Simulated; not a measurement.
# The complex Ba_Ca-F_O in CaO (Fm-3m) at charge −1, part 2 of 2

How does the lattice of CaO (Fm-3m) respond to Ba_Ca-F_O at charge −1, and which states lie at the filling edge? The model is a cell of 54 host atoms with 1 Ca and 1 O taken out and 1 Ba and 1 F put in.

Plane-wave PAW DFT, r2SCAN; relaxation and single points of a defect supercell at fixed charge in a uniform background.

So far: Starting point; Relaxing the atoms, r2SCAN.

## (2) Relaxing the atoms, r2SCAN (continued)

Level of this step: plane-wave PAW DFT, r2SCAN; relaxation of all atoms of a defect supercell at fixed charge in a uniform background; PAW set soft_1.

The steps of the relaxation:

```tsv
step	energy less that of the first step (eV)	largest force component (eV/Å)
1	0.0000	2.3559
2	-1.6931	0.6114
3	-1.8745	0.3531
4	-1.8845	0.1166
5	-1.8913	0.0246
6	-1.8915	0.0114
```

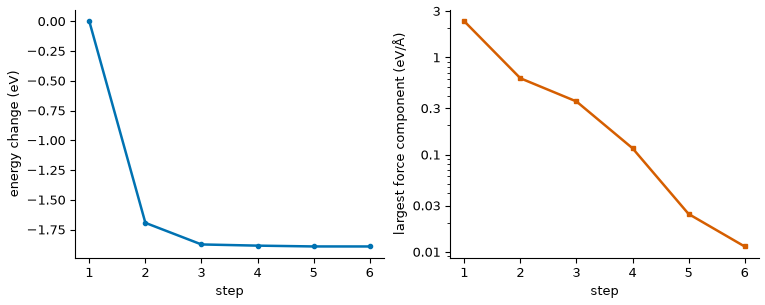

Energy and largest force along the relaxation.

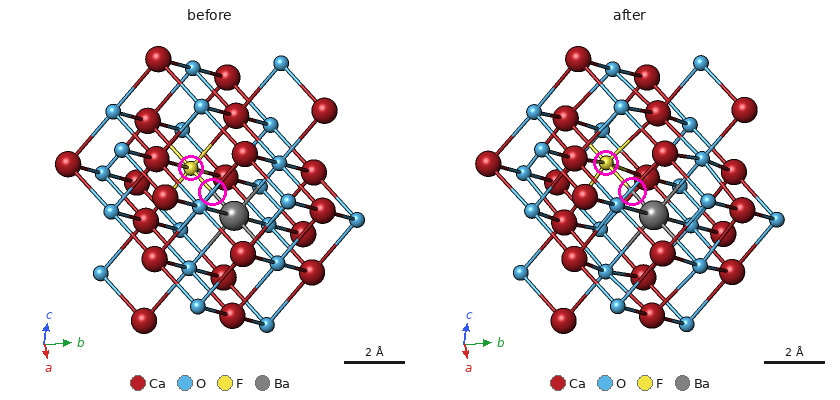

Before and after: the atoms that start within 5 Å of the centre. F28, which moves most, is ringed if it is among them. A ring with no atom in it marks the empty centre.

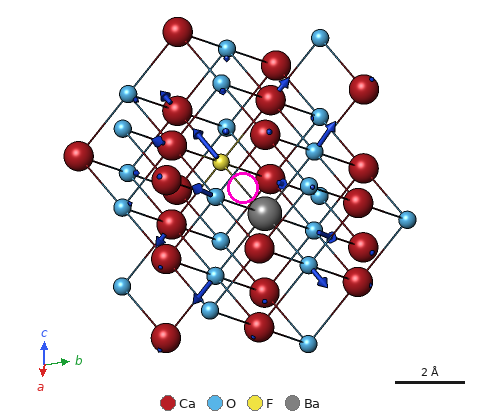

Displacements in the relaxation from the typed sites near the centre, exaggerated, the mean shift taken out; the longest in the cell stands for 0.25 Å. A ring marks the centre wherever it is empty.

The atoms that moved most (Å, from the sites as typed, ahead of the random displacement, the mean shift of all atoms taken out):

```tsv
atom	dx	dy	dz	length
F28	0.008	0.017	-0.249	0.250
O46	0.006	0.178	-0.014	0.179
O32	-0.005	-0.178	0.005	0.178
O34	0.176	0.006	-0.009	0.177
O44	-0.175	-0.004	-0.002	0.175
O50	-0.005	-0.010	0.154	0.155
Ca29	0.001	0.001	-0.111	0.111
Ca47	-0.007	0.103	-0.008	0.104
```

The largest force component ends at 0.0114 eV/Å, within the tolerance of 0.02 eV/Å. The energy fell by 1.89 eV, counted from the randomly displaced start.

Neighbours of the ideal centre at the end:

```tsv
atom	distance (Å)
Ba51	1.191
F28	1.451
Ca33	2.754
Ca45	2.765
Ca35	2.774
Ca47	2.784
O34	2.833
O32	2.836
O44	2.837
O46	2.840
```

## (3) Single point on the relaxed structure

The relaxed structure is kept and the sampling changed to a 2×2×2 shifted mesh. This run also reports how far each state near the gap is spread, and the spin density at the nuclei.

The sampling is now a 2×2×2 shifted mesh.

Contents of qm1_M2.point/input.yaml:

```yaml
crystal:
  checkpoint: "../qm1_M2.relax.run"
  host: checkpoint
total_charge: -1
basis:
  ecutwfc: 500
  xc_grid: 2
hamiltonian:
  xc: r2scan
  pseudopotentials: { kind: paw, paw: { folder: soft_1 } }
kpoints:
  mp_grid: { grid: [2, 2, 2], shift: [0.5, 0.5, 0.5] }
magnetization:
  spin_polarized: true
  initial_magnetization: 2
  spin_locking: { lock_magnetization: hard }
scf:
  occupations: { method: fermi_dirac, width: 0.01 }
  max_iter: 80
output:
  forces: true
  eigenvalues: true
  charged_corrections:
    epsilon: 3.85
    static_epsilon: 16.67
    defect_position: [0.583333, 0.583333, 0.416667]
  eigenstates: { localisation: true }
  populations: true
  efg: {}
  band_densities: [{ bands: [v1, v1] }, { bands: [c1, c1] }]
  write_density: true
  write_potential: true
  volumetric_format: npy
  elf: true
checkpoint:
  read: "../qm1_M2.relax.run"
  write: "../qm1_M2.point.run"
  compress: false
  write_wavefunctions: false
  write_every: 100000
```

Command:

```sh
> dft run input.yaml --threads 4 --pin off --max-ram 15073MiB --backend cpu --events-out ev --progress --plain --runs-dir out
```

Numbers of over 12 decimals in the logs are rounded to 6 here.

What it wrote:

```text
[...]
crystal.checkpoint: the structure is that of <dir>, a `relax` run, at its step 6: its result, under r2scan at a charge of -1 e; 54 atoms read, 0 with a starting moment; crystal.structure_sha256 for this input is
Ba: output.efg is read without spin–orbit coupling, which moves field gradients at and beside such atoms by some per cent and up to a factor of two; PAW files take it under magnetization.noncollinear and magnetization.spin_orbit
[...]
Crystal: 54 atoms, lattice volume = 744.345 Å³
Basis set: ecut = 500 eV, 18883 PW (Γ), exchange–correlation on 150×150×150 points (8 copies of the dense FFT grid, shifted against one another)
Bands: 272, of which v1, the nominal top of the filled ones, is band 217 counted from 1 (216 counted from 0)
Symmetry: 1 space group operations
[...]
k-points: 4 of 8 (time reversal used)
[...]
Stability of the state it starts from, as read at its close in the collinear treatment: not read, because the mixer in use, unlike msr1, does not test its closes by its own steps (another_mixer); its run was given moments
Starting moments: Σ|m| = 2 μB on 54 of 54 sites; this step starts from the density that it was given
[...]
SCF iter  12: F=-69008.753779 eV  HF=-69008.753779 eV  |F-HF|=4.37e-11  |Δ(HF+E_count)|=  3.78e-10  Δρ=5.70e-7 (↑5.70e-7 ↓5.50e-7)  dr2=9.40e-9  dr2_τ=1.22e-10  dr2_m=2.26e-10  M=2.000 μB ∫|m|=2.143 μB  ethr=1.86e-11  ⟨swp⟩=7.0  Hψ=10790  notcnv=0
SCF 1 converged in 12 iterations: F = -69008.753779 eV  dr2 = 9.40e-9
[...]
this state was not tested for a lower state beside it, because the mixer in use, unlike msr1, does not test its closes by its own steps (another_mixer; see scf.mixing.algorithm and scf.lower_state_search)
SCF converged after 12 iterations
Magnetization: 2.0000 μB (218.0000 up, 216.0000 down)
Absolute magnetization: 2.1500 μB (∫|ρ↑−ρ↓|, with the PAW one-centre terms)
[...]
Per-site moments (μB) at R_I (Å): [(0.017367, 0.931418), (-0.000284928, 0.982495), (0.019189, 0.982864), [... 51 left out ...]
Free energy (F): -69008.753779 eV
[...]
Internal energy: -69008.749577 eV  (E = F + TS)
E sigma→0 (E₀):  -69008.751678 eV
Entropy (-TS):   -0.004203 eV (-0.078 meV/atom)
Fermi energy:    12.221579 (↑ 12.417121, ↓ 9.839080) eV
[...]
--- Forces (eV/Å), atoms counted from 1 ---
  atom   1  Ca     0.03023838     0.04219906    -0.00958395
  atom   2  O     -0.04449221    -0.04141213     0.02274566
  [... 25 atoms left out ...]
  atom  28  F      0.00731726    -0.00971682     0.01696596
  [... 3 atoms left out ...]
  atom  32  O      0.05762049     0.01832297    -0.00256559
  atom  33  Ca    -0.03225646    -0.05182394    -0.03695934
  atom  34  O      0.00193639    -0.06207638    -0.02079282
  atom  35  Ca    -0.00872687     0.09540811     0.06154931
  [... 8 atoms left out ...]
  atom  44  O     -0.00926257     0.05889381     0.02719428
  atom  45  Ca    -0.03720450    -0.01973934    -0.02128460
  atom  46  O     -0.05844139    -0.02114281     0.00163406
  atom  47  Ca     0.07004403    -0.02641364     0.08201351
  [... 3 atoms left out ...]
  atom  51  Ba    -0.00362959    -0.00812425     0.01431001
  [... 3 atoms left out ...]
  max |Σ_I F_I| component: 5.09e-2 eV/Å
--- PAW observables at the nuclei: V_zz in 10²¹ V/m², potentials from the cell's mean, atoms counted from 1 ---
  [... 54 lines on atoms farther from the defect left out ...]
  atom  28  F  V_zz =    -2.137106   η = 0.0727   by run symmetry: allowed
            electrostatic potential = -739.223701 V   contact ρ = 3126.598946 e/Å³   contact ρ_s (e/Å³): all electrons +0.016553, valence +0.025082
  [... 6 lines on atoms farther from the defect left out ...]
  atom  32  O  V_zz =    -2.631913   η = 0.0420   by run symmetry: allowed
[...]
atom  33  Ca V_zz =    +3.039363   η = 0.1398   by run symmetry: allowed
[...]
atom  34  O  V_zz =    -2.660533   η = 0.0535   by run symmetry: allowed
[...]
atom  35  Ca V_zz =    +3.090812   η = 0.0617   by run symmetry: allowed
[...]
atom  44  O  V_zz =    -2.645842   η = 0.0351   by run symmetry: allowed
[...]
atom  45  Ca V_zz =    +3.021721   η = 0.1486   by run symmetry: allowed
[...]
atom  46  O  V_zz =    -2.660802   η = 0.0671   by run symmetry: allowed
[...]
atom  47  Ca V_zz =    +3.095340   η = 0.0594   by run symmetry: allowed
[...]
atom  51  Ba V_zz =   +12.486363   η = 0.1173   by run symmetry: allowed
[...]
--- Charged-cell corrections in eV (Makov–Payne, q = -1.000 e, ε = 3.850 of the electrons, 16.670 with the ions) ---
[...]
E_corr1          = +0.595995  (monopole, q²α_M/2εL)
  F Makov-Payne    = n/a  (the rows are of the electrons' constant alone; dft place-levels tells what screens the charge)
[...]
--- Band table (eV; the first three rows and the last of 8) ---
[...]
[... further k-points left out ...]
--- Löwdin populations: 54 sites ---
  site symbol       q [e]    m [muB]
     0     Ca      8.3293     0.0014
     1      O      7.3677    -0.0018
  [... 25 atoms left out ...]
    27      F      7.7683     0.0003
  [... 3 atoms left out ...]
    31      O      7.3732    -0.0050
    32     Ca      8.3332     0.0093
    33      O      7.3734    -0.0048
    34     Ca      8.3315     0.0074
  [... 8 atoms left out ...]
    43      O      7.3732    -0.0049
    44     Ca      8.3327     0.0090
    45      O      7.3734    -0.0048
    46     Ca      8.3311     0.0069
  [... 3 atoms left out ...]
    50     Ba      8.1492     0.0030
  [... 3 atoms left out ...]
  spilling = 0.022448 (of n_electrons = 434.000000)
--- Band densities, each state counted as filled ---
  window                                       electrons  max residual (eV)  cut levels
  bands: [v1, v1]                    1.000000 + 1.000000             1.8e-4           0
  bands: [c1, c1]                    1.000000 + 1.000000             1.8e-4           0
```

The job ended after 4.8 min (4 threads of Arm Neoverse V2, shared host; peak memory 5.5 GiB; 19 min of CPU time).

The column dr2 measures how far the density is from self-consistency, as an energy; F and HF (Harris–Foulkes) agree once it is small.

Under r2SCAN at a 2×2×2 shifted mesh the largest force component on this structure is 0.10 eV/Å.

From eigenstates.tsv, first k-point; energies on the run's zero. The participation number counts the atoms that a state is spread over, of 54; bands count from 0.

```tsv
spin	band	energy (eV)	occupation	participation	largest share on	share
down	210	7.296	1.00	20.6	O50	0.09
down	211	7.409	1.00	24.6	O54	0.07
down	212	7.511	1.00	24.3	O20	0.06
down	213	7.536	1.00	26.5	O54	0.06
down	214	7.625	1.00	8.8	O32	0.18
down	215	7.656	1.00	9.0	O44	0.18
down	216	12.224	0.00	41.1	Ba51	0.07
down	217	12.274	0.00	38.0	Ba51	0.08
down	218	12.323	0.00	41.4	Ba51	0.07
down	219	12.744	0.00	41.8	Ba51	0.04
down	220	12.765	0.00	42.8	Ba51	0.05
up	213	7.535	1.00	26.3	O54	0.06
up	214	7.620	1.00	9.2	O32	0.18
up	215	7.653	1.00	9.3	O44	0.18
up	216	12.025	1.00	32.7	Ba51	0.11
up	217	12.104	1.00	29.4	Ba51	0.12
up	218	12.203	1.00	37.1	Ba51	0.09
up	219	12.635	0.00	41.7	Ba51	0.05
up	220	12.645	0.00	40.7	Ca21	0.04
up	221	12.696	0.00	41.9	Ba51	0.04
up	222	13.145	0.00	43.7	Ca33	0.05
up	223	13.316	0.00	42.7	Ca33	0.04
```

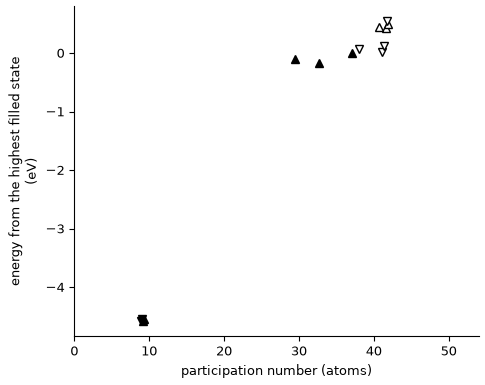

States next to the filling edge at the first k-point: energy against spread. Filled marks are occupied, open marks empty; triangles up and down are the spins.

Valence electrons by atom (Löwdin), nearest atoms first, with the excess over far atoms of the same element, which can also hold differences between inequivalent host sites (the log counts sites from 0):

```tsv
atom	distance from the centre (Å)	electrons	excess
Ba51	1.19	8.149	-
F28	1.45	7.768	-
Ca33	2.75	8.333	-0.002
Ca45	2.76	8.333	-0.003
Ca35	2.77	8.332	-0.004
Ca47	2.78	8.331	-0.004
O34	2.83	7.373	0.005
O32	2.84	7.373	0.004
```

The largest moments in the atoms' spheres: Ba51 0.07, Ca33 0.04, Ca45 0.04, Ca15 0.03, Ca39 0.03, Ca35 0.03 μB.

Isotropic hyperfine couplings from the contact spin densities (Fermi contact term with core polarisation, no dipolar part), the largest:

```tsv
atom	isotope	distance from the centre (Å)	contact spin density (e/Å³)	A (MHz)
Ba51	137Ba	1.19	-1.69	-62.7
F28	19F	1.45	0.0166	5.2
Ca15	43Ca	4.33	-0.0620	1.4
Ca39	43Ca	4.32	-0.0616	1.4
Ca13	43Ca	4.33	-0.0610	1.4
Ca37	43Ca	4.33	-0.0608	1.4
O50	17O	3.75	-0.0284	1.3
Ca9	43Ca	3.62	-0.0531	1.2
Ca21	43Ca	3.60	-0.0527	1.2
Ca1	43Ca	6.01	-0.0500	1.1
```

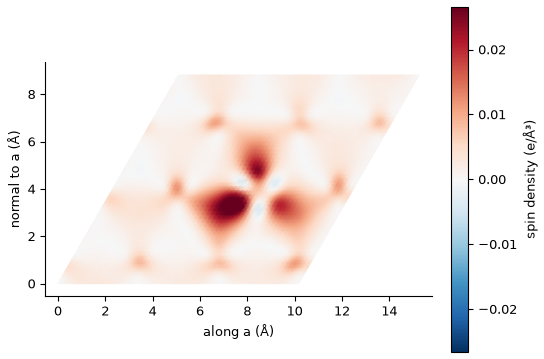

Spin density in the ac plane at fractional y = 0.583, through the centre.

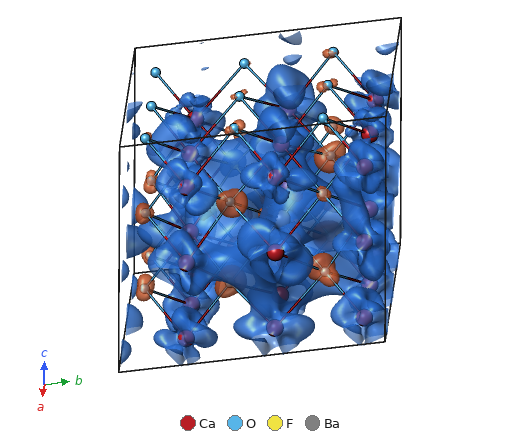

Surfaces of spin density = ±0.0042 e/Å³, which hold about 50 % of the integral of its size. The two colours are the two signs.

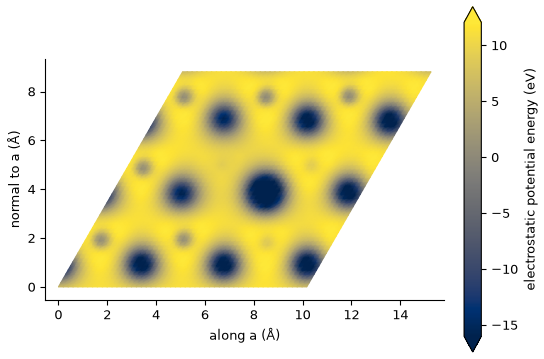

Electrostatic potential energy in the ac plane at fractional y = 0.583, through the centre. With pseudopotentials it is smooth inside the atoms' cores, unlike the true potential.

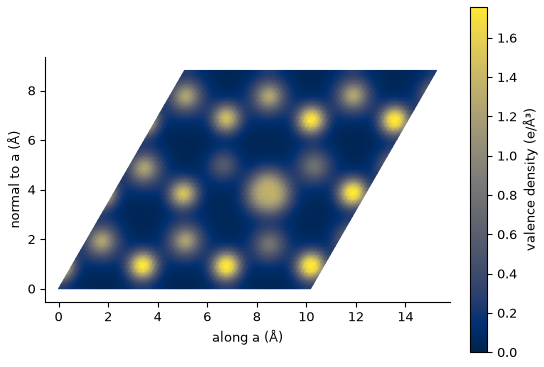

Valence density in the ac plane at fractional y = 0.583, through the centre. It is the smooth field of the valence electrons, not physical close to the nuclei.

From the caveats of place-levels on the r2SCAN run of this state at a 2×2×2 shifted mesh, each cut to its opening words:

- charge −1 (2 μB): it parts from the run at its places by a charge that spreads by about 2.2 Å along one vector (1.4 Å or more is wide), by its potential at epsilon 3.85, taken [...]
- charge −1 (2 μB): its alignment with the host at atomic sites is doubtful: the cell is too small to show whether the defect's potential has decayed: take a larger one
- charge −1 (2 μB): the far atoms show a dipole or second moment of the defect's charge, for which the correction takes or leaves out 1.743 eV: further moments aren't read, and [...]
- charge −1 (2 μB): its moments are held at its close (magnetization.spin_locking), by a field of 0.196 eV a Bohr magneton, and its energy and levels are of the state that this [...]
- charge −1 (2 μB): flagged: stability check not made

## (4) What came out

```json
{
 "charge": "−1",
 "total moment": "2.00 μB, locked in the input",
 "energy over the lowest state of this charge, uncorrected": "0.27 eV",
 "energy gained in the first finished relaxation of this state as set up": "1.89 eV, from the randomly displaced start",
 "largest displacement from the ideal sites": "0.25 Å",
 "atoms nearest to the centre": "Ba 1.19, F 1.45, Ca 2.75, Ca 2.76, Ca 2.77, Ca 2.78, O 2.83, O 2.84, O 2.84, O 2.84 Å",
 "states at the filling edge": "filled in part"
}
```

At charge −1 the cell relaxes by 1.89 eV from its start (a figure that depends in part on that start) in its first finished relaxation; after the last one (r2SCAN) atoms stand up to 0.25 Å from the ideal sites. place-levels (r2SCAN) holds charge −1 at 0 μB (lowest) and 2 μB (0.28 eV over the lowest), and puts (0/−1) at 4.27 eV (with band filling) above the valence top, with a gap of 4.20 eV. Another run of this charge, with another spin or start, lies 0.27 eV lower under r2SCAN at a 2×2×2 shifted mesh, so this is not the ground state. The energy fell by 1.891 eV from the randomly displaced start; against the sites as typed, F28 ends farthest off, by 0.25 Å, once the mean shift is taken out. Under r2SCAN at a 2×2×2 shifted mesh, some levels at the filling edge are filled in part, under a smearing of 0.01 eV. Under r2SCAN the spin or a carrier reads as spread out; as far as it is, those hyperfine couplings shrink as the cell grows and aren't those of a centre alone. Keep in mind: r2SCAN makes the gap too small and tends to spread out bound carriers; spin–orbit coupling, which can matter with heavy atoms, is left out.

[Logs are printed without paths, hosts, clocks, repeated set-up lines and the standing remarks that a program may print on its own settings, such as how far it seeks lower states.]

[Hosts, paths, dates, database ids (printed as entryN), source tags and the programs' standing remarks are cut or masked in the printed files.]

[A defect's name tells the site on which it was built; relaxed atoms can leave that site.]

[For some hosts the program warned that the k-mesh of the response run may be too coarse for force constants and the static dielectric constant; such warnings are not shown here.]
